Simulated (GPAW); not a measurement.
# Electron bands of ZnO

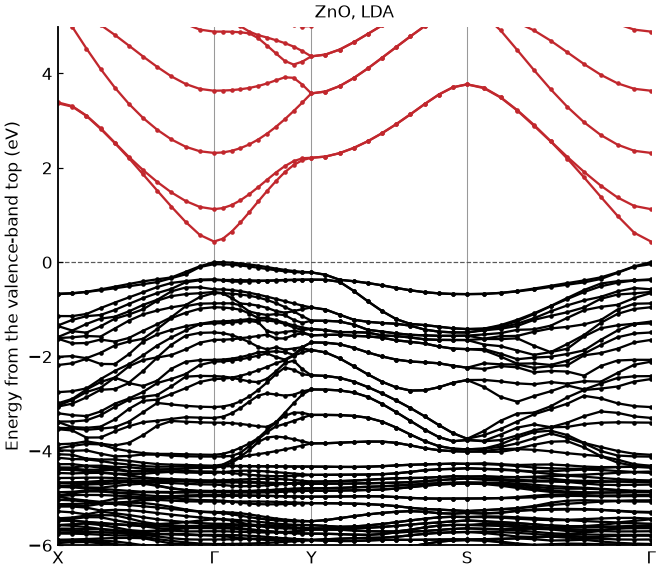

A slab with the composition ZnO, 9.4 Å thick, a = 3.249 Å and b = 5.206 Å in the plane. These bands were computed with LDA in GPAW (a plane-wave cutoff of 500 eV and 10 × 6 × 1 k-points). Dots are the computed points. Zero is the top of the valence band.

Both band edges lie at Γ on this path. The smallest gap on the path, 0.44 eV, is a vertical one to within 0.01 eV. Gaps from LDA tend to fall short of measured ones, often by a third or more.

The run (GPAW, SCF and bands, LDA, ZnO, 16 atoms, k-mesh 10×6×1, cutoff 500 eV) took 44 min on 8 MPI ranks of Arm Neoverse N1, shared host.
